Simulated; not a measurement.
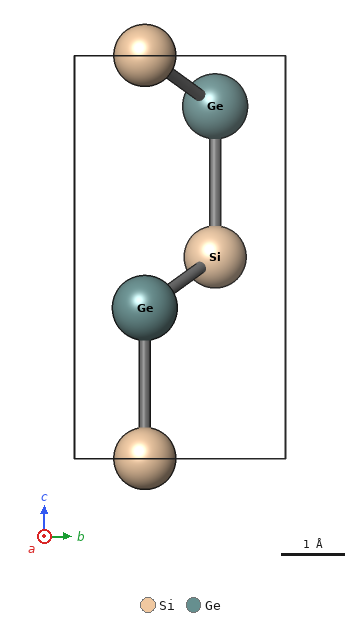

*The structure as given in the input (ball-and-stick view of the cell of the calculation, along the a axis).*

# Geometry relaxation, with input and output: GeSi

System: GeSi (P6₃mc, 4 atoms in the cell).
Method: DFT r2SCAN, scalar-relativistic, plane waves, PAW, no spin polarisation.

The structure was made by swapping elements on the sites of another compound; it need not be a known phase. It belongs to a series of runs on one base structure; here: C -> Ge on all its sites, cell and atoms relaxed.

## Input file
```yaml
crystal:
  lattice:
    - [3.90388419, 0.0, 0.0]
    - [-1.9519420949, 3.3808628819, 0.0]
    - [0.0, 0.0, 6.4594639289]
  atoms:
    - { symbol: Si, position: [0.3333333333, 0.6666666667, 0.5006791087] }
    - { symbol: Si, position: [0.6666666667, 0.3333333333, 1.0006791087] }
    - { symbol: Ge, position: [0.3333333333, 0.6666666667, 0.8743208913] }
    - { symbol: Ge, position: [0.6666666667, 0.3333333333, 0.3743208913] }
basis:
  ecutwfc: 500
kpoints:
  mp_grid: { grid: [12, 12, 4] }
hamiltonian:
  xc: r2scan
scf:
  occupations: { method: gaussian, width: 0.02 }
output:
  forces: true
  stress: true
  eigenvalues: true
relax:
  adjacent_minimum: "off"
  f_tol: 0.01
  max_steps: 60
  cell: { stress_tol: 0.1 }
```

Run on 1 thread of Oxide Virtual Turin-like (Zen 5), 32 GiB of memory available, shared host.

Launch command:
```bash
dft run input.yaml --threads 1 --pin off --max-ram 2560MiB --backend cpu --events-out ev --progress --plain --runs-dir out
```

## What the program printed
```
Engine: dft, x86_64-unknown-linux-gnu
Pseudopotentials: kind: paw
Pseudopotential: Si, paw, valence charge 4, recommended cutoff 500 eV (meta_gga), Si.paw
Pseudopotential: Ge, paw, valence charge 14, recommended cutoff 500 eV (meta_gga), Ge.paw
Functional definition: r2SCAN
  parameter k0 = 0.174
  parameter k1 = 0.065
  parameter a1 = 4.9479
  exchange = r2scan_x(k0 = k0, k1 = k1, a1 = a1)
  correlation = r2scan_c
Crystal: 4 atoms, lattice volume = 85.255 Å³
Basis set: ecut = 500 eV, 2153 PW (Γ), exchange–correlation on 120×120×192 points (64 copies of the dense FFT grid, shifted against one another)
Bands: 22, of which v1, the nominal top of the filled ones, is band 18 counted from 1 (17 counted from 0)
Symmetry: 12 space group operations
Space group: P63mc (ITA 186), of the structure as read, at distance tolerance 4.4e-5 Å
k-points: 57 of 576 (time reversal used)
Non-local potential: Si, projectors of the file, l = 0: 2, l = 1: 2, l = 2: 2
Non-local potential: Ge, projectors of the file, l = 0: 2, l = 1: 2, l = 2: 3, l = 3: 1
PAW form: soft (Blöchl's): semilocal exchange-correlation on the pseudo side does not see the compensation charge
PAW frozen core: Si, regenerated for the run's functional (the file was generated under x = pbe(κ = 0.804, μ = 0.2195149727645171), c = pbe(β = 0.06672455060314922))
PAW frozen core: Ge, regenerated for the run's functional (the file was generated under x = pbe(κ = 0.804, μ = 0.2195149727645171), c = pbe(β = 0.06672455060314922))
PAW one-centre angular grid: Si, 302 points (default); XC on 160 Gauss nodes
PAW one-centre angular grid: Ge, 590 points (default); XC on 160 Gauss nodes
Initial density: superposition of atomic densities (neutral atoms: chi_scale 0, normalization atom), corrected by the library's trained network
Initial wavefunctions: pseudopotential atomic-orbital guess
Functional: x = r2scan, c = r2scan; τ floored in thin density (d = 2e-4 eV/Å³)
SCF iter   1: F=—  HF=-9883.817184 eV  |F-HF|=—  |Δ(HF+E_count)|=         —  Δρ=5.62e-3  dr2=2.57e-2  dr2_τ=1.58e-2  ethr=1.77e-3  ⟨swp⟩=6.4  Hψ=6177  notcnv=0
preconditioner: auto → Resta (q_TF=auto, 2.363 Å⁻¹)  ε∞=4.5  [insulator: Δε(μ)=0.650 eV  Ē_g=8.611 eV  σ=0.020 eV  W_gap=1.00  n_scr=22 (ndim 8)  ℏωp=16.1 eV  f_vac=0.013  D(μ)=0.00/eV (n_scr^D=0)  ε∞_Penn≈4.5]
SCF iter   2: F=—  HF=-9883.836342 eV  |F-HF|=—  |Δ(HF+E_count)|=   1.92e-2  Δρ=2.16e-3  dr2=3.69e-3  dr2_τ=4.31e-5  ethr=7.13e-5  ⟨swp⟩=3.0  Hψ=3126  notcnv=0
SCF iter   3: F=—  HF=-9883.835617 eV  |F-HF|=—  |Δ(HF+E_count)|=   7.25e-4  Δρ=1.35e-3  dr2=1.22e-3  dr2_τ=9.97e-6  ethr=1.02e-5  ⟨swp⟩=2.2  Hψ=1899  notcnv=0
SCF iter   4: F=—  HF=-9883.835453 eV  |F-HF|=—  |Δ(HF+E_count)|=   1.64e-4  Δρ=2.01e-4  dr2=2.27e-5  dr2_τ=1.68e-7  ethr=3.39e-6  ⟨swp⟩=2.0  Hψ=1639  notcnv=0
SCF iter   5: F=—  HF=-9883.835454 eV  |F-HF|=—  |Δ(HF+E_count)|=   8.99e-7  Δρ=3.92e-5  dr2=1.24e-6  dr2_τ=1.04e-8  ethr=6.30e-8  ⟨swp⟩=2.0  Hψ=2184  notcnv=0
SCF iter   6: F=-9883.835454 eV  HF=-9883.835454 eV  |F-HF|=9.41e-9  |Δ(HF+E_count)|=   1.41e-7  Δρ=5.97e-6  dr2=3.54e-8  dr2_τ=3.28e-10  ethr=2.78e-10  ⟨swp⟩=3.6  Hψ=5858  notcnv=0
SCF 1 converged in 6 iterations: F = -9883.835454 eV  dr2 = 3.54e-8
  greatest PAW one-centre occupation: 0.998 electrons in one spin orbital (limit 2), on the Ge atom at site 3 (counted from 0), in its partial waves of l = 2
relax step   1: F+E_penalty+E_count = -9883.83545385 eV  Δ(F+E_penalty+E_count) = +0.000e0 eV  max|allowed force component| = 1.572e-2 eV/Å  Δτ_max = 0.0000 Å  P = -0.063 GPa  Ω = 85.255 Å³  (6 SCF iters, dr2 threshold 1.00e-7 eV, accepted)
Crystal: 4 atoms, lattice volume = 85.206 Å³
Initial density: handed on by an earlier stage of this run
Initial wavefunctions: those handed on with the density
iter 1 solved again at ethr=6.49e-8 eV; its pass at ethr=3.10e-3 eV (dr2=2.34e-5 eV) is discarded
SCF iter   1: F=—  HF=-9883.835420 eV  |F-HF|=—  |Δ(HF+E_count)|=         —  Δρ=1.88e-4  dr2=2.61e-5  dr2_τ=2.73e-5  ethr=6.49e-8  ⟨swp⟩=2.1  Hψ=7201  notcnv=0
preconditioner: auto → Resta (q_TF=auto, 2.363 Å⁻¹)  ε∞=4.5  [insulator: Δε(μ)=0.657 eV  Ē_g=8.592 eV  σ=0.020 eV  W_gap=1.00  n_scr=22 (ndim 8)  ℏωp=16.1 eV  f_vac=0.015  D(μ)=0.00/eV (n_scr^D=0)  ε∞_Penn≈4.5]
SCF iter   2: F=—  HF=-9883.835476 eV  |F-HF|=—  |Δ(HF+E_count)|=   5.56e-5  Δρ=1.15e-4  dr2=1.04e-5  dr2_τ=2.14e-8  ethr=6.49e-8  ⟨swp⟩=2.0  Hψ=1706  notcnv=0
SCF iter   3: F=—  HF=-9883.835474 eV  |F-HF|=—  |Δ(HF+E_count)|=   1.35e-6  Δρ=1.66e-5  dr2=2.84e-7  dr2_τ=9.07e-9  ethr=2.89e-8  ⟨swp⟩=2.0  Hψ=1691  notcnv=0
SCF iter   4: F=—  HF=-9883.835474 eV  |F-HF|=—  |Δ(HF+E_count)|=   3.45e-8  Δρ=9.27e-6  dr2=7.47e-8  dr2_τ=5.08e-10  ethr=1.19e-10  ⟨swp⟩=5.6  Hψ=5783  notcnv=0
SCF iter   5: F=-9883.835474 eV  HF=-9883.835474 eV  |F-HF|=4.22e-9  |Δ(HF+E_count)|=   1.67e-9  Δρ=4.64e-6  dr2=2.39e-8  dr2_τ=1.38e-10  ethr=1.19e-10  ⟨swp⟩=4.0  Hψ=4025  notcnv=0
SCF 2 converged in 5 iterations: F = -9883.835474 eV  dr2 = 2.39e-8
relax step   2: F+E_penalty+E_count = -9883.83547440 eV  Δ(F+E_penalty+E_count) = -2.055e-5 eV  max|allowed force component| = 9.775e-3 eV/Å  Δτ_max = 0.0018 Å  P = -0.007 GPa  Ω = 85.206 Å³  energy of the carried Pulay correction = +9.313e-6 eV  (5 SCF iters, dr2 threshold 4.30e-8 eV, accepted)
Initial wavefunctions: pseudopotential atomic-orbital guess (no wavefunctions were taken with the density)
iter 1 solved again at ethr=2.64e-7 eV; its pass at ethr=3.10e-3 eV (dr2=9.51e-5 eV) is discarded
SCF iter   1: F=—  HF=-9883.835460 eV  |F-HF|=—  |Δ(HF+E_count)|=         —  Δρ=1.43e-5  dr2=2.68e-8  dr2_τ=1.67e-9  ethr=2.64e-7  ⟨swp⟩=3.1  Hψ=10024  notcnv=0
eigensolver tolerance schedule: the retry pair's looser diagonalisation over-reported the residual by 3547.62 of it (diagonalisation noise at 0.43 of the residual, at the tolerance the schedule requests for it); recorded, not acted on — ethr = c·dr2/N_el stays at c = 1.0e-1
preconditioner: auto → Resta (q_TF=auto, 2.363 Å⁻¹)  ε∞=4.5  [insulator: Δε(μ)=0.659 eV  Ē_g=8.592 eV  σ=0.020 eV  W_gap=1.00  n_scr=22 (ndim 8)  ℏωp=16.1 eV  f_vac=0.015  D(μ)=0.00/eV (n_scr^D=0)  ε∞_Penn≈4.5]
SCF iter   2: F=—  HF=-9883.835459 eV  |F-HF|=—  |Δ(HF+E_count)|=   5.47e-7  Δρ=7.44e-6  dr2=1.04e-8  dr2_τ=7.22e-9  ethr=7.45e-11  ⟨swp⟩=2.1  Hψ=2304  notcnv=0
SCF iter   3: F=—  HF=-9883.835460 eV  |F-HF|=—  |Δ(HF+E_count)|=   3.44e-7  Δρ=2.33e-6  dr2=2.68e-9  dr2_τ=5.66e-10  ethr=2.88e-11  ⟨swp⟩=2.9  Hψ=2389  notcnv=0
SCF iter   4: F=-9883.835460 eV  HF=-9883.835460 eV  |F-HF|=6.01e-9  |Δ(HF+E_count)|=   2.41e-8  Δρ=9.47e-7  dr2=1.46e-10  dr2_τ=1.22e-10  ethr=1.00e-12  ⟨swp⟩=3.0  Hψ=5271  notcnv=0
SCF 3 converged in 4 iterations: F = -9883.835460 eV  dr2 = 1.46e-10
relax step   3: F+E_penalty+E_count = -9883.83545962 eV  Δ(F+E_penalty+E_count) = +1.478e-5 eV  max|allowed force component| = 9.784e-3 eV/Å  Δτ_max = 0.0000 Å  P = -0.007 GPa  Ω = 85.206 Å³  stress off target by 9.86e-2 GPa  SCF on the basis re-selected at this cell (its energy is not comparable with the rows above)  (4 SCF iters)
```

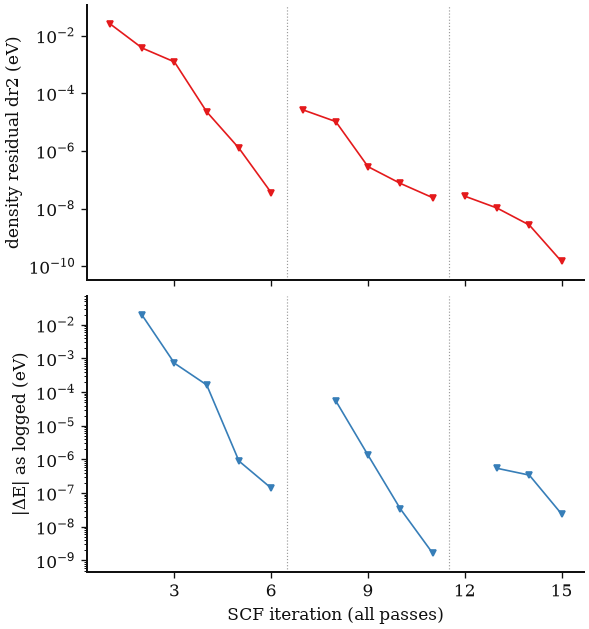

*Convergence of the self-consistent field: density residual dr2 and size of the energy change against the SCF iteration. The dotted lines part the SCF passes of the relaxation: geometry steps, rejected trials and re-solves on a re-selected basis.*

The passes take 6, 5 and 4 iterations.

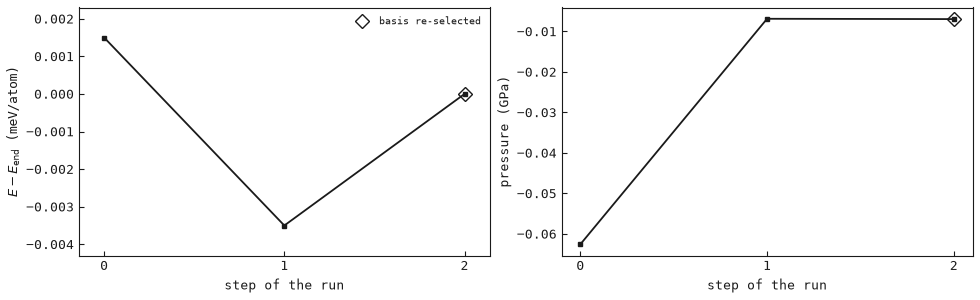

*Progress of the relaxation, step by step (the first geometry is step 0 here and step 1 in the log).*

No atom moves by more than 0.005 Å relative to the cell. The energy falls by next to nothing (0.0 meV per atom) in 1 geometry step. The largest force component goes from 0.016 to 0.0098 eV/Å. Pressure: −0.06 GPa at the start and −0.01 GPa at the end. A last SCF at the same geometry on a re-selected plane-wave basis shifts the energy by +0.0 meV per atom.

```
basis re-selected at this cell: Δ(F+E_penalty+E_count) = +1.478e-5 eV, ΔP = -0.000 GPa vs the last step (what re-selecting the basis moved, of the pressure what is left beyond the Pulay correction that the steps carried, after the strain that the cell walked since its last selection, with what the two solves' SCF thresholds leave and, on support functions, any second-order correction that the steps lacked; it is no measure of the basis error at this ecutwfc). This SCF's stress stands 9.86e-2 GPa from its target on what of the cell is left free (relax.cell.stress_tol is 1.00e-1 GPa) and its largest allowed force component is 9.78e-3 eV/Å (relax.f_tol is 1.00e-2 eV/Å): within both
SCF converged after 4 iterations
Free energy (F): -9883.835460 eV
Harris-Foulkes:  -9883.835460 eV  (|F-HF|=6.01e-9)
Internal energy: -9883.835460 eV  (E = F + TS)
E sigma→0 (E₀):  -9883.835460 eV
Fermi energy:    7.894723 eV
--- Per-component energies (eV) ---
  E_band       = -322.907127
  E_kinetic    = 303.066075
  E_local      = -5305.767688  (includes V_loc(G=0)·N_el)
  E_nonlocal   = 890.623360
  E_hartree    = 2335.601752
  E_xc         = -241.393383
  E_vxc        = -235.557718  (∫ρ·V_xc dr)
  E_paw        = -5108.010843  (= ΣΔE_a)
  E_vpaw       = -657.987675  (= ΣTr[D̂ρ^β])
  E_aug_tail   = 0.000037  (compensation charges beyond the density's cutoff)
  E_vtau       = 11.513166  (kinetic-family band-sum trace: ∫τ·v_τ [+ j·A + Jᵃ·Aᵃ] dr)
  E_ewald      = -2755.630371
  E_core_change = -2.324397  (= ΣΔE_core)
  E_smearing   = -0.000000  (= −TS)
  E_closure    = -0.000000  (closes the sum)
  Σ components = -9883.835460   (vs F -9883.835460, Δ=0.00e0)
--- Forces (eV/Å), atoms counted from 1 ---
  atom   1  Si    -0.00000000    -0.00000000     0.00978364
  atom   2  Si     0.00000000     0.00000000     0.00978364
  atom   3  Ge     0.00000000    -0.00000000    -0.00978518
  atom   4  Ge    -0.00000000     0.00000000    -0.00978518
  max |Σ_I F_I| component: 3.08e-6 eV/Å
--- Stress (GPa, compression-positive) ---
       -0.059710       0.000000       0.000000
        0.000000      -0.059710       0.000000
        0.000000       0.000000       0.098560
  P = ⅓ Tr σ = -0.0070 GPa (-0.070 kbar)
--- Band table (eV; the first three rows and the last of 57) ---
  k-point 0: bands = ["-17.5772", "-17.5772", "-17.5738", "-17.5738", "-17.5706", "-17.5706", "-17.5438", "-17.5438", "-17.5395", "-17.5395", "-5.6143", "-3.3574", "-0.1781", "5.9037", "5.9037", "7.2463", "7.5653", "7.5653", "8.3403", "9.5104", "9.7979", "9.7979"]
  k-point 1: bands = ["-17.5772", "-17.5771", "-17.5734", "-17.5734", "-17.5711", "-17.5711", "-17.5431", "-17.5431", "-17.5401", "-17.5401", "-5.4099", "-3.9441", "0.8149", "5.3481", "6.0742", "6.0742", "7.1930", "7.1930", "8.5480", "9.9816", "10.1610", "10.1610"]
  k-point 2: bands = ["-17.5772", "-17.5772", "-17.5723", "-17.5723", "-17.5723", "-17.5723", "-17.5416", "-17.5416", "-17.5416", "-17.5416", "-4.8164", "-4.8164", "2.8810", "2.8810", "6.5517", "6.5517", "6.5517", "6.5517", "9.1448", "9.1448", "10.9036", "10.9036"]
  k-point 56: bands = ["-17.5773", "-17.5773", "-17.5675", "-17.5675", "-17.5665", "-17.5665", "-17.5412", "-17.5412", "-17.5411", "-17.5411", "-2.2505", "-2.2505", "-0.4942", "-0.4942", "2.9036", "2.9036", "5.3594", "5.3594", "9.2542", "9.2542", "11.6725", "11.6725"]
--- Relaxed structure (2 steps of the walk, 2 accepted, 1 SCFs on fresh bases) ---
  F+E_penalty+E_count = -9883.83545962 eV   max|allowed force component| = 9.784e-3 eV/Å   (the final SCF, on the basis selected at the relaxed cell)
  cell:  # Å, volume = 85.2058 Å³
    - [3.9058496216369982, -5.776405649941004e-11, 0.0]
    - [-1.952924810768474, 3.38256499572836, 0.0]
    - [0.0, 0.0, 6.449224063363156]
  atoms:
    - { symbol: Si, position: [0.3333333333333333, 0.6666666666666665, 0.5004020307841311] }
    - { symbol: Si, position: [0.6666666666666665, 0.3333333333333332, 1.000402030784131] }
    - { symbol: Ge, position: [0.3333333333333333, 0.6666666666666665, 0.8745979692158689] }
    - { symbol: Ge, position: [0.6666666666666665, 0.3333333333333332, 0.37459796921586885] }
```

## Trajectory as extended XYZ (Å, eV, eV/Å), 3 frames, from step=1 to step=3
```
4
Lattice="3.9039 0.0000 0.0000 -1.9519 3.3809 0.0000 0.0000 0.0000 6.4595" Properties=species:S:1:pos:R:3:forces:R:3 step=1 energy=-9883.83545 pressure_GPa=-0.06
Si    0.0000    2.2539    3.2341    0.0000   0.0000  -0.0157
Si    1.9519    1.1270    6.4639    0.0000   0.0000  -0.0157
Ge    0.0000    2.2539    5.6476    0.0000   0.0000   0.0157
Ge    1.9519    1.1270    2.4179    0.0000   0.0000   0.0157
4
Lattice="3.9059 0.0000 0.0000 -1.9529 3.3826 0.0000 0.0000 0.0000 6.4492" Properties=species:S:1:pos:R:3:forces:R:3 step=2 energy=-9883.83547 pressure_GPa=-0.01
Si    0.0000    2.2550    3.2272    0.0000   0.0000   0.0098
Si    1.9529    1.1275    6.4518    0.0000   0.0000   0.0098
Ge    0.0000    2.2550    5.6405    0.0000   0.0000  -0.0098
Ge    1.9529    1.1275    2.4159    0.0000   0.0000  -0.0098
4
Lattice="3.9059 0.0000 0.0000 -1.9529 3.3826 0.0000 0.0000 0.0000 6.4492" Properties=species:S:1:pos:R:3:forces:R:3 step=3 energy=-9883.83546 pressure_GPa=-0.01
Si    0.0000    2.2550    3.2272    0.0000   0.0000   0.0098
Si    1.9529    1.1275    6.4518    0.0000   0.0000   0.0098
Ge    0.0000    2.2550    5.6405    0.0000   0.0000  -0.0098
Ge    1.9529    1.1275    2.4159    0.0000   0.0000  -0.0098
```

## Results in brief

```tsv
quantity	value
outcome	converged
space group (tolerance 0.01 Å)	P6₃mc (186)
electrons treated	36
free energy	−9883.8355 eV
Fermi energy	7.895 eV
gap on the k-point mesh	0.66 eV
pressure	−0.01 GPa
final volume	85.21 Å³
largest force (length of the vector) at the end	0.010 eV/Å
final cell	a = 3.906 Å, b = 3.906 Å, c = 6.449 Å, α = 90.00°, β = 90.00°, γ = 120.00°
wall time	59 s
peak memory	0.59 GiB
```
